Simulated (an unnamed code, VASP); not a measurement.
# Cross-check of ZnSe (Stilleite) between VASP and the unnamed code

Wanted: the spread between two codes on one cell, functional and k mesh. Valence electrons are named where the data sets of a main pair hold unlike numbers.

Calculated with the unnamed code; plane waves, with VASP 6.6.1 beside it; band structure at PBE, spin-orbit coupling.

### 1. Starting point

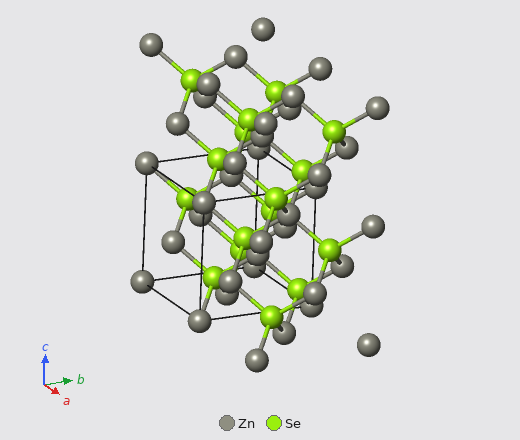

The starting structure, seen slightly off an axis (zinc grey, selenium green). 2×1×2 cells are drawn. This picture shows the conventional cell, with its axes. Bonds to atoms that aren't drawn are left out. Some periodic images of atoms are drawn too.

### 2. The unnamed code: band structure, PBE, spin-orbit coupling

The unnamed code runs on its fully relativistic PAW (standard-fr) files.

The same path points are solved in both programs, so levels can be compared one by one.

File input.yaml:

```yaml
crystal:
  lattice:
    - [0.0, 2.8338, 2.8338]
    - [2.8338, 0.0, 2.8338]
    - [2.8338, 2.8338, 0.0]
  atoms:
    - { symbol: Zn, position: [0.0, 0.0, 0.0] }
    - { symbol: Se, position: [0.25, 0.25, 0.25] }
hamiltonian:
  xc: pbe
  pseudopotentials: { kind: paw_fr }
magnetization:
  noncollinear: true
  spin_orbit: true
kpoints:
  mp_grid: { grid: [4, 4, 4] }
  band_path:
    path:
      - [0.0, 0.0, 0.0]
      - [0.18182, 0.0, 0.18182]
      - [0.36364, 0.0, 0.36364]
      - [0.5, 0.0, 0.5]
      - [0.5, 0.09091, 0.59091]
      - [0.5, 0.18182, 0.68182]
      - [0.5, 0.25, 0.75]
      - [0.45455, 0.29545, 0.75]
      - [0.40909, 0.34091, 0.75]
      - [0.375, 0.375, 0.75]
      - [0.20455, 0.20455, 0.40909]
      - [0.06818, 0.06818, 0.13636]
      - [0.04545, 0.04545, 0.04545]
      - [0.22727, 0.22727, 0.22727]
      - [0.40909, 0.40909, 0.40909]
      - [0.51136, 0.47727, 0.51136]
      - [0.55682, 0.38636, 0.55682]
      - [0.60227, 0.29545, 0.60227]
      - [0.61364, 0.25, 0.63636]
      - [0.56818, 0.25, 0.68182]
      - [0.51136, 0.25, 0.73864]
      - [0.5, 0.29545, 0.70455]
      - [0.5, 0.38636, 0.61364]
      - [0.5, 0.47727, 0.52273]
      - [0.47727, 0.47727, 0.54545]
      - [0.43182, 0.43182, 0.63636]
      - [0.38636, 0.38636, 0.72727]
      - [0.60227, 0.20455, 0.60227]
      - [0.55682, 0.11364, 0.55682]
      - [0.5, 0.0, 0.5]
    npoints: 1
scf:
  occupations: { method: gaussian, width: 0.01 }
  n_extra_bands: 14
output:
  forces: true
  stress: true
  eigenvalues: true
```

The run is started by

```sh
dft run input.yaml --threads 2 --pin off --max-ram 4608MiB --backend cpu --events-out ev --progress --plain --runs-dir out
```

Numbers of over 12 decimals in the logs are rounded to 6 here.

Output:

```text
scf.n_extra_bands = 14 over 28 filled bands (N_el = 28.0): the run solves 42 bands
Engine: dft, x86_64-unknown-linux-gnu
Pseudopotentials: kind: paw_fr
Pseudopotential: Zn, paw_fr, valence charge 12, recommended cutoff 420 eV (normal), Zn.paw#standard-fr
Pseudopotential: Se, paw_fr, valence charge 16, recommended cutoff 420 eV (normal), Se.paw#standard-fr
Functional definition: PBE
  parameter kappa = 0.804
  parameter beta = 0.066725
  exchange = pbe_x(kappa = kappa, mu = beta*pi^2/3)
  correlation = pbe_c(beta = beta)
non-collinear run that drives no moment, with spin-orbit: no starting moment large enough to seed its density (crystal.atoms[].spin), no starting occupations that ask for one, no magnetisation constraint and no magnetic field, so the semilocal B_xc is pinned to zero
Crystal: 2 atoms, lattice volume = 45.513 Å³
Basis set: ecut = 420 eV, 893 PW (Γ), exchange–correlation on 54×54×54 points (8 copies of the dense FFT grid, shifted against one another)
Bands: 42, of which v1, the nominal top of the filled ones, is band 28 counted from 1 (27 counted from 0)
Symmetry: 24 space group operations + 24 with time reversal
Magnetic group: BNS 216.75 (UNI 1577), of the structure as read, at distance tolerance 3.6e-5 Å
k-points: 8 of 64 (time reversal used)
Projection manifold: j_resolved (fully-relativistic pseudo-atomic orbitals)
Non-local potential: Zn, projectors of the file, l = 0: 2, l = 1: 4, l = 2: 6, l = 3: 2
Non-local potential: Se, projectors of the file, l = 0: 2, l = 1: 4, l = 2: 6, l = 3: 2
PAW form: soft (Blöchl's): semilocal exchange-correlation on the pseudo side does not see the compensation charge
PAW one-centre angular grid: Zn, 590 points (default); XC on 64 Gauss nodes
PAW one-centre angular grid: Se, 590 points (default); XC on 96 Gauss nodes
Initial density: superposition of atomic densities (chi_scale 0.1, normalization cell, long waves kept (reshape's long-wave potential 0.00 eV rms))
Initial wavefunctions: pseudopotential atomic-orbital guess
Functional: x = pbe(κ = 0.804, μ = 0.219515), c = pbe(β = 0.066725)
SCF iter   1: F=—  HF=-8790.006798 eV  |F-HF|=—  |Δ(HF+E_count)|=         —  Δρ=5.64e-2  dr2=8.94e-1  dr2_m=0.00e0 (ungated)  ethr=3.10e-3  |M|=0.00e0 ∫|m|=0.00e0 μB  |m|>n=0.0e0 m-floor=0.0e0 τ_xc=0.0e0  β_m=0.30  ⟨swp⟩=8.5  Hψ=2233  notcnv=0  defer=14
preconditioner: auto → none  [insulator: Δε(μ)=1.070 eV  Ē_g=15.427 eV  σ=0.010 eV  W_gap=1.00  n_scr=14 (ndim 8)  ℏωp=23.4 eV  f_vac=0.061  D(μ)=0.00/eV (n_scr^D=0)  ε∞_Penn≈3.3]
SCF iter   2: F=—  HF=-8789.741687 eV  |F-HF|=—  |Δ(HF+E_count)|=   2.65e-1  Δρ=2.33e-2  dr2=1.39e-1  dr2_m=0.00e0 (ungated)  ethr=3.10e-3  |M|=0.00e0 ∫|m|=0.00e0 μB  |m|>n=0.0e0 m-floor=0.0e0 τ_xc=0.0e0  β_m=0.36  ⟨swp⟩=2.0  Hψ=584  notcnv=0  defer=56
SCF iter   3: F=—  HF=-8789.699409 eV  |F-HF|=—  |Δ(HF+E_count)|=   4.23e-2  Δρ=1.23e-2  dr2=3.76e-2  dr2_m=0.00e0 (ungated)  ethr=4.97e-4  |M|=0.00e0 ∫|m|=0.00e0 μB  |m|>n=0.0e0 m-floor=0.0e0 τ_xc=0.0e0  β_m=0.50  ⟨swp⟩=2.0  Hψ=442  notcnv=0  defer=56
SCF iter   4: F=—  HF=-8789.690052 eV  |F-HF|=—  |Δ(HF+E_count)|=   9.36e-3  Δρ=1.67e-3  dr2=8.64e-4  dr2_m=0.00e0 (ungated)  ethr=1.34e-4  |M|=0.00e0 ∫|m|=0.00e0 μB  |m|>n=0.0e0 m-floor=0.0e0 τ_xc=0.0e0  β_m=0.64  ⟨swp⟩=2.1  Hψ=482  notcnv=0  defer=56
SCF iter   5: F=—  HF=-8789.690500 eV  |F-HF|=—  |Δ(HF+E_count)|=   4.48e-4  Δρ=3.66e-4  dr2=7.45e-5  dr2_m=0.00e0 (ungated)  ethr=3.08e-6  |M|=0.00e0 ∫|m|=0.00e0 μB  |m|>n=0.0e0 m-floor=0.0e0 τ_xc=0.0e0  β_m=0.65  ⟨swp⟩=2.0  Hψ=586  notcnv=0  defer=56
SCF iter   6: F=—  HF=-8789.690518 eV  |F-HF|=—  |Δ(HF+E_count)|=   1.76e-5  Δρ=6.30e-5  dr2=1.55e-6  dr2_m=0.00e0 (ungated)  ethr=2.66e-7  |M|=0.00e0 ∫|m|=0.00e0 μB  |m|>n=0.0e0 m-floor=0.0e0 τ_xc=0.0e0  β_m=0.67  ⟨swp⟩=2.0  Hψ=504  notcnv=0  defer=56
SCF iter   7: F=-8789.690518 eV  HF=-8789.690517 eV  |F-HF|=2.25e-8  |Δ(HF+E_count)|=   2.56e-7  Δρ=1.71e-5  dr2=8.08e-8  dr2_m=0.00e0 (ungated)  ethr=3.57e-10  |M|=0.00e0 ∫|m|=0.00e0 μB  |m|>n=0.0e0 m-floor=0.0e0 τ_xc=0.0e0  ⟨swp⟩=8.5  Hψ=1760  notcnv=0
SCF 1 converged in 7 iterations: F = -8789.690518 eV  dr2 = 8.08e-8
  greatest PAW one-centre occupation: 0.999 electrons in one spin orbital (limit 2), on the Se atom at site 1 (counted from 0), in its partial waves of l = 2
NSCF: frozen V_eff on 30 k-points
SCF converged after 7 iterations
Magnetization: |M| = 0.0000 μB,  M = (+0.0000, +0.0000, +0.0000) μB
Absolute magnetization: 0.0000 μB (∫|m|)
  site 0: m = (+0.0000, +0.0000, +0.0000) μB, |m| = 0.0000 μB  (R = 1.01 Å)
  site 1: m = (+0.0000, +0.0000, +0.0000) μB, |m| = 0.0000 μB  (R = 1.01 Å)
Free energy (F): -8789.690518 eV
Harris-Foulkes:  -8789.690517 eV  (|F-HF|=2.25e-8)
Internal energy: -8789.690518 eV  (E = F + TS)
E sigma→0 (E₀):  -8789.690518 eV
Fermi energy:    7.509844 eV
--- Per-component energies (eV) ---
  E_band       = -380.401375
  E_kinetic    = 250.530185
  E_local      = -4392.026209  (includes V_loc(G=0)·N_el)
  E_nonlocal   = 18.723187
  E_hartree    = 2035.666165
  E_xc         = -241.570327
  E_vxc        = -150.385567  (∫ρ·V_xc dr)
  E_paw        = -3740.069783  (= ΣΔE_a)
  E_vpaw       = -178.569226  (= ΣTr[D̂ρ^β])
  E_aug_tail   = -0.000889  (compensation charges beyond the density's cutoff)
  E_ewald      = -2720.942845
  E_smearing   = -0.000000  (= −TS)
  E_closure    = 0.000000  (closes the sum)
  Σ components = -8789.690518   (vs F -8789.690518, Δ=0.00e0)
--- Forces (eV/Å), atoms counted from 1 ---
  atom   1  Zn     0.00000000    -0.00000000     0.00000000
  atom   2  Se    -0.00000000     0.00000000     0.00000000
  max |Σ_I F_I| component: 2.13e-16 eV/Å
--- Stress (GPa, compression-positive) ---
        2.442347      -0.000000      -0.000000
       -0.000000       2.442347       0.000000
       -0.000000       0.000000       2.442347
  P = ⅓ Tr σ = 2.4423 GPa (24.423 kbar)
--- Band table (eV; the first three rows and the last of 8) ---
  k-point 0: bands = [... 24 lower, 6.9344, 6.9344, 6.9344, 6.9344, 8.0853, 8.0853, 12.4983, 12.4983, ... 10 higher]
  k-point 1: bands = [... 24 lower, 6.2108, 6.2108, 6.4409, 6.4543, 9.5427, 9.5427, 13.1804, 13.1804, ... 10 higher]
  k-point 2: bands = [... 24 lower, 5.8216, 5.8216, 6.0508, 6.0508, 9.3375, 9.3375, 13.1459, 13.1459, ... 10 higher]
  k-point 7: bands = [... 24 lower, 3.9272, 4.1031, 4.1541, 4.1703, 12.1802, 12.2771, 12.3606, 12.4337, ... 10 higher]
```

Elapsed: 5.2 s, on 2 threads of AMD EPYC 7R43, shared host; peak memory 0.49 GiB.

In the SCF lines HF is the Harris–Foulkes energy and dr2 the Hartree energy of the density residual, in eV; the loop may stop once dr2 is under the threshold and the program's other checks hold. Hψ counts applications of the Hamiltonian.

### 3. VASP: band structure, PBE, spin-orbit coupling

The same cell, functional, mesh and smearing now go to VASP, with its own data sets.

Lines of VASP's logs that name or quote its potential files are left out.

File INCAR:

```
SYSTEM = ZnSe
PREC = Accurate
ENCUT = 350
EDIFF = 1E-08
NELM = 100
ISMEAR = 0
SIGMA = 0.01
LREAL = .FALSE.
ALGO = Normal
GGA = PE
LNONCOLLINEAR = .TRUE.
MAGMOM = 0 0 0 0 0 0
NBANDS = 30
GGA_COMPAT = .FALSE.
LASPH = .TRUE.
LSORBIT = .TRUE.
LORBIT = 11
LWAVE = .TRUE.
LCHARG = .FALSE.
KPAR = 8
```

File POSCAR:

```
ZnSe
1.0
    0.0000000000      2.8338000000      2.8338000000
    2.8338000000      0.0000000000      2.8338000000
    2.8338000000      2.8338000000      0.0000000000
Zn Se
1 1
Direct
    0.0000000000      0.0000000000      0.0000000000
    0.2500000000      0.2500000000      0.2500000000
```

File KPOINTS:

```
Automatic mesh
0
Gamma
4 4 4
0 0 0
```

File KPOINTS_OPT:

```
Line mode
12
Line-mode
Reciprocal
  0.00000000   0.00000000   0.00000000 GAMMA
  0.50000000   0.00000000   0.50000000 X

  0.50000000   0.00000000   0.50000000 X
  0.50000000   0.25000000   0.75000000 W

  0.50000000   0.25000000   0.75000000 W
  0.37500000   0.37500000   0.75000000 K

  0.37500000   0.37500000   0.75000000 K
  0.00000000   0.00000000   0.00000000 GAMMA

  0.00000000   0.00000000   0.00000000 GAMMA
  0.50000000   0.50000000   0.50000000 L

  0.50000000   0.50000000   0.50000000 L
  0.62500000   0.25000000   0.62500000 U

  0.62500000   0.25000000   0.62500000 U
  0.50000000   0.25000000   0.75000000 W

  0.50000000   0.25000000   0.75000000 W
  0.50000000   0.50000000   0.50000000 L

  0.50000000   0.50000000   0.50000000 L
  0.37500000   0.37500000   0.75000000 K

  0.62500000   0.25000000   0.62500000 U
  0.50000000   0.00000000   0.50000000 X
```

Potentials, in the order of the species: Zn_GW and Se_GW (PBE family, release 64).

The run is started by

```sh
mpirun -np 8 vasp_ncl
```

Output:

```text
[banner, memory and clock lines left out]
running    8 mpi-ranks, on    1 nodes
 distrk:  each k-point on    1 cores,    8 groups
 distr:  one band on    1 cores,    1 groups

 POSCAR found type information on POSCAR ZnSe
 POSCAR found :  2 types and       2 ions
|                                                                             |
|           W    W    AA    RRRRR   N    N  II  N    N   GGGG   !!!           |
|           W    W   A  A   R    R  NN   N  II  NN   N  G    G  !!!           |
|           W    W  A    A  R    R  N N  N  II  N N  N  G       !!!           |
|           W WW W  AAAAAA  RRRRR   N  N N  II  N  N N  G  GGG   !            |
|           WW  WW  A    A  R   R   N   NN  II  N   NN  G    G                |
|           W    W  A    A  R    R  N    N  II  N    N   GGGG   !!!           |
|                                                                             |
|     For optimal performance we recommend to set                             |
|       NCORE = 2 up to number-of-cores-per-socket                            |
|     NCORE specifies how many cores store one orbital (NPAR=cpu/NCORE).      |
|     This setting can greatly improve the performance of VASP for DFT.       |
|     The default, NCORE=1 might be grossly inefficient on modern             |
|     multi-core architectures or massively parallel machines. Do your        |
|     Unfortunately you need to use the default for GW and RPA                |
|     calculations (for HF NCORE is supported but not extensively tested      |
|     yet).                                                                   |
|                                                                             |

 LDA part: xc-table for (Slater+PW92), standard interpolation
 POSCAR, INCAR and KPOINTS ok, starting setup
 FFT: planning ... GRIDC
 FFT: planning ... GRID_SOFT
 FFT: planning ... GRID
 WAVECAR not read
 entering main loop
       N       E                     dE             d eps       ncg     rms          rms(c)
DAV:   1     0.153703943196E+03    0.15370E+03   -0.62219E+03   656   0.156E+03
DAV:   2     0.214035141694E+02   -0.13230E+03   -0.12302E+03   676   0.351E+02
DAV:   3    -0.473857722791E+01   -0.26142E+02   -0.25398E+02   844   0.169E+02
DAV:   4    -0.626124708443E+01   -0.15227E+01   -0.15178E+01   954   0.462E+01
DAV:   5    -0.629437586737E+01   -0.33129E-01   -0.33126E-01   856   0.635E+00    0.257E+00
DAV:   6    -0.600518217124E+01    0.28919E+00   -0.57514E-01   930   0.510E+01    0.126E+00
DAV:   7    -0.598437417373E+01    0.20808E-01   -0.30413E-01   960   0.987E+00    0.564E-01
DAV:   8    -0.598425317837E+01    0.12100E-03   -0.58374E-03  1074   0.192E+00    0.304E-01
DAV:   9    -0.598471881358E+01   -0.46564E-03   -0.22642E-03   944   0.548E-01    0.403E-02
DAV:  10    -0.598475817827E+01   -0.39365E-04   -0.10252E-04   954   0.175E-01    0.247E-02
DAV:  11    -0.598478913894E+01   -0.30961E-04   -0.22555E-05   768   0.377E-02    0.124E-02
DAV:  12    -0.598479989430E+01   -0.10755E-04   -0.14389E-05   736   0.365E-02    0.169E-03
DAV:  13    -0.598480053748E+01   -0.64318E-06   -0.86240E-07   984   0.262E-02    0.927E-04
DAV:  14    -0.598480072533E+01   -0.18785E-06   -0.15106E-07   944   0.932E-03    0.348E-04
DAV:  15    -0.598480073646E+01   -0.11134E-07   -0.56973E-09   658   0.248E-03    0.155E-04
DAV:  16    -0.598480074581E+01   -0.93498E-08   -0.11403E-08   652   0.137E-03
   1 F= -.59848007E+01 E0= -.59848007E+01  d E =-.100447E-55  mag=     0.0000     0.0000     0.0000
 Start KPOINTS_OPT (optional k-point list driver)
k-point batch [1-10\120]
       N       E                     dE             ncg
DAV:   1     0.114880823475E+04   -0.51021E+03      630
DAV:   2    -0.219168134056E+03   -0.13680E+04      706
DAV:   3    -0.481187641565E+03   -0.26202E+03      794
DAV:   4    -0.497219659803E+03   -0.16032E+02      944
DAV:   5    -0.497547262872E+03   -0.32760E+00      842
DAV:   6    -0.497555994272E+03   -0.87314E-02      976
DAV:   7    -0.497556149405E+03   -0.15513E-03      896
DAV:   8    -0.497556153866E+03   -0.44614E-05      944
DAV:   9    -0.497556153961E+03   -0.95104E-07      874
DAV:  10    -0.497556153963E+03   -0.23098E-08      584
[...]
k-point batch [111-120\120]
       N       E                     dE             ncg
DAV:   1     0.104608490859E+04   -0.41081E+04      650
DAV:   2    -0.283119705408E+03   -0.13292E+04      674
DAV:   3    -0.559738539749E+03   -0.27662E+03      800
DAV:   4    -0.575262336749E+03   -0.15524E+02      986
DAV:   5    -0.575548549847E+03   -0.28621E+00      924
DAV:   6    -0.575555106605E+03   -0.65568E-02      986
DAV:   7    -0.575555276650E+03   -0.17004E-03      898
DAV:   8    -0.575555281228E+03   -0.45778E-05      954
DAV:   9    -0.575555281408E+03   -0.18014E-06      912
DAV:  10    -0.575555281411E+03   -0.33904E-08      682
 writing wavefunctions
```

(Part 1 of 2 ends here.)

[Lines on the potential files, build, host, timing and source positions are cut from VASP's logs without a mark.]

[Logs are printed without paths, hosts, clocks, repeated set-up lines and the standing remarks that a program may print on its own settings, such as how far it seeks lower states.]

[Hosts, paths, dates, database ids (printed as entryN), source tags and the programs' standing remarks are cut or masked in the printed files.]
